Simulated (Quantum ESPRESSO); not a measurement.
# Y L₃ ELNES/XANES of YB2 (P6/mmm) from DFT

What does one-electron theory with a core hole give for the Y L₃ edge of YB2 (P6/mmm)?

Program: Quantum ESPRESSO 7.5. Level of theory: X-ray absorption near-edge structure, plane-wave PAW LDA, one-electron final states by a Lanczos continued fraction. Results are calculated unless marked as measured.

### 1. Starting point

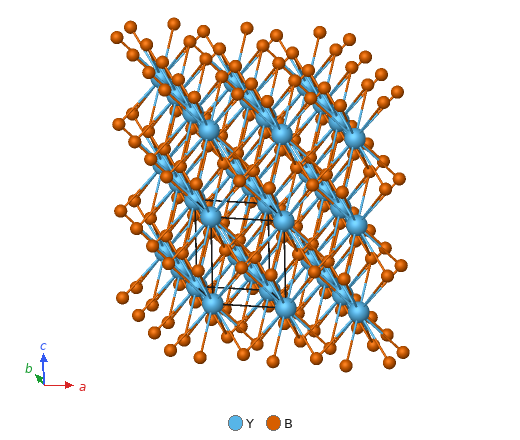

Start, viewed slightly off an axis; yttrium blue, boron orange. 2×3×2 cells are drawn. Some periodic images of atoms are drawn too.

### 2. The field without a hole

The ground state comes first: it tells whether the system has a gap, which decides how the excited electron is treated.

The PAW data sets are made with ld1.x, with reconstruction data.

The input, scf.in:

```
&control
   calculation='scf', prefix='x', pseudo_dir='../pp', outdir='tmp', tprnfor=.true.
/
&system
   ibrav=0, nat=3, ntyp=2, nbnd=13
   ecutwfc=43, ecutrho=420
   occupations='smearing', smearing='mv', degauss=0.015
/
&electrons
   conv_thr=3.0e-08, electron_maxstep=120
   mixing_beta=0.5
/
ATOMIC_SPECIES
Y3 1.0 Y.lda-spn-kjpaw.UPF
B 1.0 B.lda-n-kjpaw.UPF
CELL_PARAMETERS angstrom
  3.30420000 0.00000000 0.00000000
  -1.65210000 2.86152114 0.00000000
  0.00000000 0.00000000 3.84650000
ATOMIC_POSITIONS crystal
Y3   0.00000000 0.00000000 0.00000000
B    0.66666667 0.33333333 0.50000000
B    0.33333333 0.66666667 0.50000000
K_POINTS automatic
9 9 7 0 0 0
```

Started as:

```console
> OMP_NUM_THREADS=1 mpirun --oversubscribe --bind-to none -np 4 pw.x -nk 4 -in scf.in > scf.out
```

What it wrote:

```text
     [... banner and references ...]
using ibrav=0 with symmetry is DISCOURAGED, use correct ibrav instead

     G-vector sticks info
     --------------------

     Using Slab Decomposition

     bravais-lattice index     =            0
     lattice parameter (alat)  =       6.2440  a.u.
     unit-cell volume          =     245.4289 (a.u.)^3
     number of atoms/cell      =            3
     number of atomic types    =            2
     number of electrons       =        17.00
     number of Kohn-Sham states=           13
     kinetic-energy cutoff     =      43.0000  Ry
     charge density cutoff     =     420.0000  Ry
     scf convergence threshold =      3.0E-08
     mixing beta               =       0.5000
     number of iterations used =            8  plain     mixing
     Exchange-correlation= SLA  PZ   NOGX NOGC
                           (   1   1   0   0   0   0   0)

     celldm(1)=   6.244033  celldm(2)=   0.000000  celldm(3)=   0.000000
     celldm(4)=   0.000000  celldm(5)=   0.000000  celldm(6)=   0.000000

     crystal axes: (cart. coord. in units of alat)
               a(1) = (   1.000000   0.000000   0.000000 )
               a(2) = (  -0.500000   0.866025   0.000000 )
               a(3) = (   0.000000   0.000000   1.164124 )

     reciprocal axes: (cart. coord. in units 2 pi/alat)
               b(1) = (  1.000000  0.577350 -0.000000 )
               b(2) = (  0.000000  1.154701  0.000000 )
               b(3) = (  0.000000 -0.000000  0.859015 )

     ../pp/Y.lda-spn-kjpaw.UPF
     Pseudo is Projector augmented-wave + core cor, Zval = 11.0
     Shape of augmentation charge: PSQ
     Using radial grid of 1223 points,  6 beta functions with:
                l(1) =   0
                l(2) =   0
                l(3) =   1
                l(4) =   1
                l(5) =   2
                l(6) =   2
     Q(r) pseudized with 0 coefficients

     ../pp/B.lda-n-kjpaw.UPF
     Pseudo is Projector augmented-wave + core cor, Zval =  3.0
     Shape of augmentation charge: PSQ
     Using radial grid of 1059 points,  4 beta functions with:
                l(1) =   0
                l(2) =   0
                l(3) =   1
                l(4) =   1
     Q(r) pseudized with 0 coefficients

     atomic species   valence    mass     pseudopotential
     Y3               11.00     1.00000     Y ( 1.00)
     B                 3.00     1.00000     B ( 1.00)

     24 Sym. Ops., with inversion, found

   Cartesian axes

     site n.     atom                  positions (alat units)
         1        Y3     tau(   1) = (   0.0000000   0.0000000   0.0000000  )
         2        B      tau(   2) = (   0.5000000   0.2886751   0.5820622  )
         3        B      tau(   3) = (  -0.0000000   0.5773503   0.5820622  )

     number of k points=    48  Marzari-Vanderbilt smearing, width (Ry)=  0.0150
                       cart. coord. in units 2pi/alat
        k(    1) = (   0.0000000   0.0000000   0.0000000), wk =   0.0035273
        k(    2) = (   0.0000000   0.0000000   0.1227164), wk =   0.0070547
        k(    3) = (   0.0000000   0.0000000   0.2454328), wk =   0.0070547
        k(    4) = (   0.0000000   0.0000000   0.3681492), wk =   0.0070547
        k(    5) = (   0.0000000   0.1283001   0.0000000), wk =   0.0211640
[...]
k(   46) = (   0.3333333   0.5773503   0.1227164), wk =   0.0141093
        k(   47) = (   0.3333333   0.5773503   0.2454328), wk =   0.0141093
        k(   48) = (   0.3333333   0.5773503   0.3681492), wk =   0.0141093

     Dense  grid:    35753 G-vectors     FFT dimensions: (  45,  45,  48)

     Smooth grid:     9253 G-vectors     FFT dimensions: (  27,  27,  32)

     Initial potential from superposition of free atoms

     starting charge      16.9961, renormalised to      17.0000
     Starting wfcs are   21 randomized atomic wfcs
     Checking if some PAW data can be deallocated...

     per-process dynamical memory:    33.9 Mb

     Self-consistent Calculation

     iteration #  1     ecut=    43.00 Ry     beta= 0.50
     Davidson diagonalization with overlap
     ethr =  1.00E-02,  avg # of iterations =  2.0

     total energy              =    -296.91652289 Ry
     estimated scf accuracy    <       0.23518642 Ry

     iteration #  2     ecut=    43.00 Ry     beta= 0.50
     Davidson diagonalization with overlap
     ethr =  1.38E-03,  avg # of iterations =  2.2

     total energy              =    -296.97638210 Ry
     estimated scf accuracy    <       0.02614176 Ry

     iteration #  3     ecut=    43.00 Ry     beta= 0.50
     Davidson diagonalization with overlap
     ethr =  1.54E-04,  avg # of iterations =  1.9

     total energy              =    -296.98228280 Ry
     estimated scf accuracy    <       0.00146159 Ry

     iteration #  4     ecut=    43.00 Ry     beta= 0.50
     Davidson diagonalization with overlap
     ethr =  8.60E-06,  avg # of iterations =  4.9

     total energy              =    -296.98240812 Ry
     estimated scf accuracy    <       0.00005770 Ry

     iteration #  5     ecut=    43.00 Ry     beta= 0.50
     Davidson diagonalization with overlap
     ethr =  3.39E-07,  avg # of iterations =  3.1

     total energy              =    -296.98241523 Ry
     estimated scf accuracy    <       0.00000261 Ry

     iteration #  6     ecut=    43.00 Ry     beta= 0.50
     Davidson diagonalization with overlap
     ethr =  1.54E-08,  avg # of iterations =  2.6

     total energy              =    -296.98241563 Ry
     estimated scf accuracy    <       0.00000008 Ry

     iteration #  7     ecut=    43.00 Ry     beta= 0.50
     Davidson diagonalization with overlap
     ethr =  4.81E-10,  avg # of iterations =  2.9

     End of self-consistent calculation

          k = 0.0000 0.0000 0.0000 (  1167 PWs)   bands (ev):

   -29.1229  -9.3109  -8.7835  -8.7835   1.3293  10.6889  11.1405  11.1405
    11.2020  17.1901  17.2067  17.2067  17.5903

          k = 0.0000 0.0000 0.1227 (  1173 PWs)   bands (ev):

   -29.1203  -9.3774  -8.7799  -8.7799   1.5881   9.4469  11.2817  11.2817
    12.4020  16.2133  16.2133  16.7470  16.7470

          k = 0.0000 0.0000 0.2454 (  1179 PWs)   bands (ev):

   -29.1146  -9.5216  -8.7717  -8.7717   2.2481   8.0427  11.6680  11.6680
    13.7691  15.1342  15.1342  15.7547  15.7548

          k = 0.0000 0.0000 0.3681 (  1180 PWs)   bands (ev):

   -29.1100  -9.6325  -8.7651  -8.7651   2.9251   7.0160  12.1105  12.1105
    14.5803  14.5803  14.8364  14.9018  14.9018

          k = 0.0000 0.1283 0.0000 (  1161 PWs)   bands (ev):

   -29.1077  -9.2867  -8.9208  -8.8123   1.5601  10.4059  10.5353  11.0720
    11.4716  16.0970  16.7857  17.4135  17.6777

[...]
k = 0.3333 0.5774 0.1227 (  1173 PWs)   bands (ev):

   -28.9725  -9.5252  -9.5252  -9.1177   5.7074   5.7074   7.3131  11.0480
    11.0480  15.6137  15.6138  17.3386  21.0083

          k = 0.3333 0.5774 0.2454 (  1161 PWs)   bands (ev):

   -28.9675  -9.5039  -9.5039  -9.2174   5.3646   5.3646   7.9527  11.0345
    11.0345  17.0339  17.0339  17.6636  20.2871

          k = 0.3333 0.5774 0.3681 (  1158 PWs)   bands (ev):

   -28.9635  -9.4866  -9.4866  -9.2954   5.1141   5.1141   8.5350  11.0417
    11.0417  17.8067  18.7373  18.7374  19.7918

     the Fermi energy is    11.8122 ev

!    total energy              =    -296.98241566 Ry
     total all-electron energy =     -6861.784267 Ry
     estimated scf accuracy    <       0.00000002 Ry
     smearing contrib. (-TS)   =       0.00002291 Ry
     internal energy E=F+TS    =    -296.98243857 Ry

     The total energy is F=E-TS. E is the sum of the following terms:
     one-electron contribution =      -1.31143200 Ry
     hartree contribution      =      10.37452491 Ry
     xc contribution           =     -23.76995998 Ry
     ewald contribution        =     -79.44946725 Ry
     one-center paw contrib.   =    -202.82610426 Ry

     convergence has been achieved in   7 iterations

     Forces acting on atoms (cartesian axes, Ry/au):

     atom    1 type  1   force =    -0.00000000    0.00000000   -0.00000000
     atom    2 type  2   force =    -0.00000000   -0.00000000    0.00000000
     atom    3 type  2   force =     0.00000000    0.00000000    0.00000000

     Total force =     0.000000     Total SCF correction =     0.000000

     XML data file, charge density, pseudopotentials, collected wavefunctions

=------------------------------------------------------------------------------=
   JOB DONE.
=------------------------------------------------------------------------------=
```

The job ended after 5.3 s (4 MPI ranks of Intel Xeon Platinum 8259CL at 2.50GHz (Skylake/Cascade Lake), shared host; peak memory 0.09 GiB).

Absorbing atoms carry a label of their own (element plus a letter or digit), as the spectrum program needs them as separate species.

The mesh shows no gap, so the system is treated as a metal and the core electron is put at the Fermi level (neutral cell).

### 3. Spectrum without a core hole, Y atom 1

Without a hole the spectrum is the empty density of states of the right symmetry on the absorber, weighted by matrix elements. It needs only the small cell and serves as the baseline.

The absorber has 12 B at 2.71 Å (12-fold, site symmetry 6/mmm).

The input, xspectra.in:

```
&input_xspectra
   calculation='xanes_dipole', edge='L3'
   prefix='x', outdir='tmp', xiabs=1, xe0=11.8122
   xonly_plot=.false., x_save_file='xanes.sav'
   xniter=3000, xcheck_conv=20, xerror=0.005
   xcoordcrys=.false., xepsilon(1)=1, xepsilon(2)=0, xepsilon(3)=0
/
&plot
   xnepoint=413, xemin=-10, xemax=45, terminator=.true., cut_occ_states=.true.
   xgamma=0.4
/
&pseudos
   filecore='../Y.wfc'
/
&cut_occ
   cut_desmooth=0.1, cut_stepl=0.05, cut_stepu=0.05, cut_ierror=1e-5
/
8 8 6 0 0 0
```

Started as:

```console
> OMP_NUM_THREADS=1 mpirun --oversubscribe --bind-to none -np 4 xspectra.x -nk 4 -in xspectra.in > xspectra.out
```

What it wrote:

```text
     [... banner and references ...]
Reading input_file

     calculation: xanes_dipole

     xepsilon  [cartesian coordinates]:   1.000000   0.000000   0.000000

     xonly_plot: FALSE
        => complete calculation: Lanczos + spectrum plot

     filecore (core-wavefunction file): ../Y.wfc

     main plot parameters:
        cut_occ_states: TRUE
        gamma_mode:  constant
        -> using xgamma [eV]:  0.40
        xemin [eV]: -10.00
        xemax [eV]:  45.00
        xnepoint:  413
        xe0 [eV]:  11.812200 (energy zero read in input file)

[...]
Results of STEP 1 successfully written in x_save_file
     x_save_file name:
     ->  xanes.sav
     x_save_file version:  2

     ... End STEP 1 ...

     ... Begin STEP 2 ...

     The spectrum is calculated using the following parameters:
        xe0 [eV]:   11.8122
        the occupied states are elimintate from the spectrum
        xemin [eV]: -10.00
        xemax [eV]:  45.00
        xnepoint:  413
        constant broadening parameter [eV]:    0.400
        Core level energy [eV]:  -2080.
         (from electron binding energy of neutral atoms in X-ray data booklet)

     Cross-section successfully written in xanes.dat

     ... End STEP 2 ...

                                END JOB XSpectra
```

Elapsed: 99 s, on 4 MPI ranks; peak memory 0.1 GiB; 6.6 min of CPU time.

The core hole lives too briefly for so narrow a line (tabulated full width 1.5 eV). The run keeps xgamma small, and the tables are broadened afterwards: Lorentzian half width 0.75 eV up to 4 eV, rising linearly to 1.75 eV at 25 eV (not a setting of the program: the run's 0.4 eV curve was folded afterwards with a further Lorentzian).

The Y L₃ spectrum, Y atom 1, no core hole (energy from the energy zero of the input (xe0, at the border of filled and empty states); intensity scaled to a mean of 1 over the first 20 eV; folded afterwards to Lorentzian half width 0.75 eV up to 4 eV, rising linearly to 1.75 eV at 25 eV; the points at xe0, where the cut of filled states can leave a spike, are interpolated; polarised curves are means over the symmetry-equivalent atoms):

```tsv
E (eV)	isotropic	ε ⊥ c	ε ∥ c
-2.0	0.10	0.10	0.10
-0.5	0.21	0.20	0.21
1.0	0.42	0.41	0.44
2.5	0.70	0.68	0.74
4.0	1.20	1.20	1.20
5.5	1.85	1.82	1.91
7.0	2.11	2.13	2.07
8.5	1.76	1.77	1.76
10.0	1.22	1.19	1.28
11.5	1.00	0.95	1.09
13.0	0.71	0.71	0.71
14.5	0.54	0.57	0.49
16.0	0.54	0.57	0.47
17.5	0.58	0.60	0.53
19.0	0.59	0.60	0.56
20.5	0.55	0.56	0.53
22.0	0.57	0.57	0.56
23.5	0.63	0.63	0.62
25.0	0.66	0.67	0.63
26.5	0.72	0.70	0.75
28.0	0.71	0.67	0.80
29.5	0.71	0.67	0.80
31.0	0.70	0.66	0.78
```

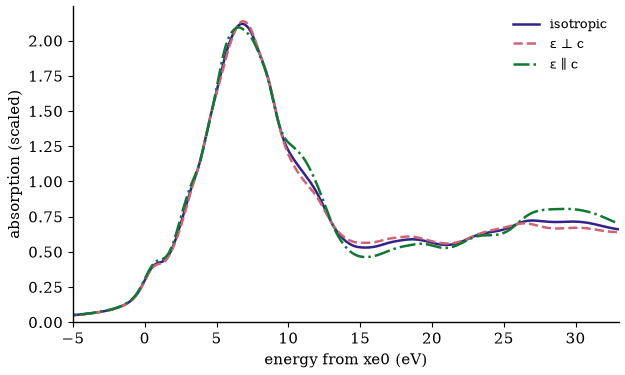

The Y L₃ edge, Y atom 1, no core hole: main maxima at 6.8 and 27.0 eV.

Main maxima below 30 eV (height): 6.8 eV (2.12) and 27.0 eV (0.72). At an L edge the dipole rule selects empty d (and weakly s) states on the absorber, and the strong line at the onset measures the empty part of its d band.

### 4. Reference energy of the supercell

The photon energy needs a difference of total energies, so the cell and mesh of the coming hole run are first run without a hole.

The input, scf.in:

```
&control
   calculation='scf', prefix='x', pseudo_dir='../pp', outdir='tmp', tprnfor=.true.
/
&system
   ibrav=0, nat=18, ntyp=2, nbnd=63
   ecutwfc=43, ecutrho=420
   occupations='smearing', smearing='mv', degauss=0.015
/
&electrons
   conv_thr=1.8e-07, electron_maxstep=120
   mixing_beta=0.5
/
ATOMIC_SPECIES
Y 1.0 Y.lda-spn-kjpaw.UPF
B 1.0 B.lda-n-kjpaw.UPF
CELL_PARAMETERS angstrom
  -4.95630000 2.86152114 0.00000000
  -4.95630000 -2.86152114 0.00000000
  0.00000000 0.00000000 7.69300000
ATOMIC_POSITIONS crystal
Y    0.00000000 0.00000000 0.00000000
Y    0.33333333 0.33333333 0.00000000
Y    0.00000000 0.00000000 0.50000000
Y    0.66666667 0.66666667 0.00000000
Y    0.33333333 0.33333333 0.50000000
Y    0.66666667 0.66666667 0.50000000
B    0.00000000 0.66666667 0.25000000
B    0.33333333 0.00000000 0.25000000
B    0.00000000 0.66666667 0.75000000
B    0.66666667 0.33333333 0.25000000
B    0.33333333 0.00000000 0.75000000
B    0.66666667 0.33333333 0.75000000
B    0.33333333 0.66666667 0.25000000
B    0.66666667 0.00000000 0.25000000
B    0.33333333 0.66666667 0.75000000
B    0.00000000 0.33333333 0.25000000
B    0.66666667 0.00000000 0.75000000
B    0.00000000 0.33333333 0.75000000
K_POINTS automatic
5 5 4 0 0 0
```

Started as:

```console
> OMP_NUM_THREADS=1 mpirun --oversubscribe --bind-to none -np 4 pw.x -nk 4 -in scf.in > scf.out
```

What it wrote:

```text
     [... banner and references ...]
[banner, memory and clock lines left out]
Found identity + (  0.3333  0.3333  0.0000) symmetry
     This is a supercell, fractional translations are disabled
     using ibrav=0 with symmetry is DISCOURAGED, use correct ibrav instead

     G-vector sticks info

     bravais-lattice index     =            0
     lattice parameter (alat)  =      10.8150  a.u.
     unit-cell volume          =    1472.5731 (a.u.)^3
[...]
atom    3 type  1   force =    -0.00000000    0.00000000   -0.00000000
[...]
atom   17 type  2   force =    -0.00000649    0.00000375   -0.00001098
     atom   18 type  2   force =     0.00000649    0.00000375   -0.00001098

     Total force =     0.000046     Total SCF correction =     0.000462
     SCF correction compared to forces is large: reduce conv_thr to get better values

     XML data file, charge density, pseudopotentials, collected wavefunctions
[key lines of the parts left out:]
!    total energy              =   -1781.89416769 Ry
the Fermi energy is    11.8814 ev
convergence has been achieved in   9 iterations
```

Elapsed: 59 s, on 4 MPI ranks; peak memory 0.37 GiB; 3.9 min of CPU time.

Reference energy: -560155.982 eV with the cores included.

### 5. The atom with a core hole

The final state has one core electron fewer, so a PAW data set is made for an atom with that hole.

The input, Y.lda-spn-kjpaw-2pch.ld1.in:

```
&input
   title='Y', zed=39., rel=1, iswitch=3, dft='PZ',
   config='1s2 2s2 2p5 3s2 3p6 3d10 4s2 4p6 5s2 5p0 4d2'
/
&inputp
   file_pseudopw='Y.lda-spn-kjpaw-2pch.UPF', author='',
   lpaw=.true.,
   pseudotype=3,
   lloc=-1,
   rcloc=1.6,
   which_augfun='PSQ',
   rmatch_augfun_nc=.true.,
   nlcc=.true.,
   new_core_ps=.true.,
   rcore=1.2,
   tm=.true.,
   zval=12,
   lgipaw_reconstruction=.true., use_paw_as_gipaw=.true.
/
6
4S  1  0  2.00  0.00  1.08  1.40  0.0
5S  2  0  2.00  0.00  1.08  1.40  0.0
4P  2  1  6.00  0.00  1.17  1.60  0.0
5P  3  1  0.00  0.00  1.17  1.60  0.0
4D  3  2  2.00  0.00  1.08  1.80  0.0
4D  3  2  0.00  0.50  1.08  1.80  0.0
```

Started as:

```console
> ld1.x < Y.lda-spn-kjpaw-2pch.ld1.in > Y.lda-spn-kjpaw-2pch.ld1.out
```

What it wrote:

```text
     [... banner and references ...]
PAW data will be used for GIPAW calculation
     --------------------------- All-electron run ----------------------------

     Y
     scalar relativistic calculation

     atomic number is 39.00
     dft =PZ   lsd =0 sic =0 latt =0  beta=0.20 tr2=1.0E-14
     Exchange-correlation= PZ
                           (   1   1   0   0   0   0   0)
     mesh =1223 r(mesh) = 100.62879 a.u. xmin = -7.00 dx = 0.01250
     1 Ry =  13.60569312 eV, c = 137.03599908

     n l     nl                  e(Ry)          e(Ha)          e(eV)
     1 0     1S 1( 2.00)     -1248.0825      -624.0413    -16981.0280
     2 0     2S 1( 2.00)      -175.5215       -87.7608     -2388.0921
     2 1     2P 1( 5.00)      -157.7862       -78.8931     -2146.7910
[...]
3 2     3D 1(10.00)       -13.0458        -6.5229      -177.4968
[...]
final scf error:  1.2E-16 reached in  37 iterations

     Etot =   -6608.643054 Ry,   -3304.321527 Ha,  -89915.169350 eV

     Ekin =    6785.697014 Ry,    3392.848507 Ha,   92324.111202 eV
     Encl =  -15880.167733 Ry,   -7940.083866 Ha, -216060.688915 eV
     Eh   =    2689.659456 Ry,    1344.829728 Ha,   36594.681158 eV
     Exc  =    -203.831791 Ry,    -101.915895 Ha,   -2773.272796 eV

     normalization and overlap integrals

     s(1S/1S) =  1.000000  <r> =   0.0381  <r2> =    0.0020  r(max) =   0.0247
     s(1S/2S) = -0.007730
     s(1S/3S) = -0.003100
     s(1S/4S) = -0.001233
[...]
s(2S/2S) =  1.000000  <r> =   0.1663  <r2> =    0.0326  r(max) =   0.1404
[...]
s(2P/2P) =  1.000000  <r> =   0.1444  <r2> =    0.0255  r(max) =   0.1121
     s(2P/3P) = -0.001534
     s(2P/4P) = -0.000532
     s(2P/5P) = -0.000128
[...]
Encl =  -15880.167733 Ry,   -7940.083866 Ha, -216060.688915 eV
     Eh   =    2689.659456 Ry,    1344.829728 Ha,   36594.681158 eV
     Exc  =    -203.831791 Ry,    -101.915895 Ha,   -2773.272796 eV

     normalization and overlap integrals

[...]
s(3S/5S) = -0.000138
[...]
s(3P/5P) = -0.000088
     s(3D/3D) =  1.000000  <r> =   0.4522  <r2> =    0.2472  r(max) =   0.3452
     s(3D/4D) = -0.000185
     s(4S/4S) =  1.000000  <r> =   1.2279  <r2> =    1.7121  r(max) =   1.0903
     s(4S/5S) = -0.000075
     s(4P/4P) =  1.000000  <r> =   1.3796  <r2> =    2.1884  r(max) =   1.1900
     s(4P/5P) = -0.000046
     s(5S/5S) =  1.000000  <r> =   3.7456  <r2> =   16.0243  r(max) =   3.1548
     s(5P/5P) =  1.000000  <r> =   5.0986  <r2> =   30.1360  r(max) =   4.1534
     s(4D/4D) =  1.000000  <r> =   2.2513  <r2> =    6.3292  r(max) =   1.5864

     ------------------------ End of All-electron run ------------------------

     ---------------------- Testing the pseudopotential ----------------------

     Y
     scalar relativistic calculation

     atomic number is 39.00   valence charge is 12.00
     dft = SLA  PZ   NOGX NOGC   lsd =0 sic =0 latt =0  beta=0.20 tr2=1.0E-14
     mesh =1223 r(mesh) = 100.62879 xmin = -7.00 dx = 0.01250

     n l     nl             e AE (Ry)        e PS (Ry)    De AE-PS (Ry)
[...]
3 1     5P   1( 0.00)       -0.11376       -0.11375       -0.00000
     3 2     4D   1( 2.00)       -0.29411       -0.29410       -0.00001

     eps = 1.1E-16  iter =  6

     Etot =   -6608.643054 Ry,   -3304.321527 Ha,  -89915.169350 eV
     Etotps =  -282.145005 Ry,    -141.072502 Ha,   -3838.778348 eV

     Ekin =     136.506926 Ry,      68.253463 Ha,    1857.271349 eV
     Encl =    -288.438366 Ry,    -144.219183 Ha,   -3924.403896 eV
     Ehrt =      73.618399 Ry,      36.809199 Ha,    1001.629343 eV
     Ecxc =    -203.831964 Ry,    -101.915982 Ha,   -2773.275144 eV
     (Ecc =      -4.782890 Ry,      -2.391445 Ha,     -65.074540 eV)

     ---------------------- End of pseudopotential test ----------------------
```

Elapsed: 1.1 s, on 1 MPI rank; peak memory 0.13 GiB.

[end of part 1 of 3]

[Banner, clock and machine lines of the logs are left out without a mark of their own.]

[Logs are printed without paths, hosts, clocks, repeated set-up lines and the standing remarks that a program may print on its own settings, such as how far it seeks lower states.]

[Hosts, paths, dates, database ids (printed as entryN), source tags and the programs' standing remarks are cut or masked in the printed files.]

[Lists of maxima count a maximum above −3 eV only where it reaches 4 % of the highest in the window and stands out from its surroundings by 2 % of it (1.5 % where it reaches 55 %); shoulders and weaker maxima are passed over, and of the rest the first, up to two pre-edge ones and the few strongest are named.]
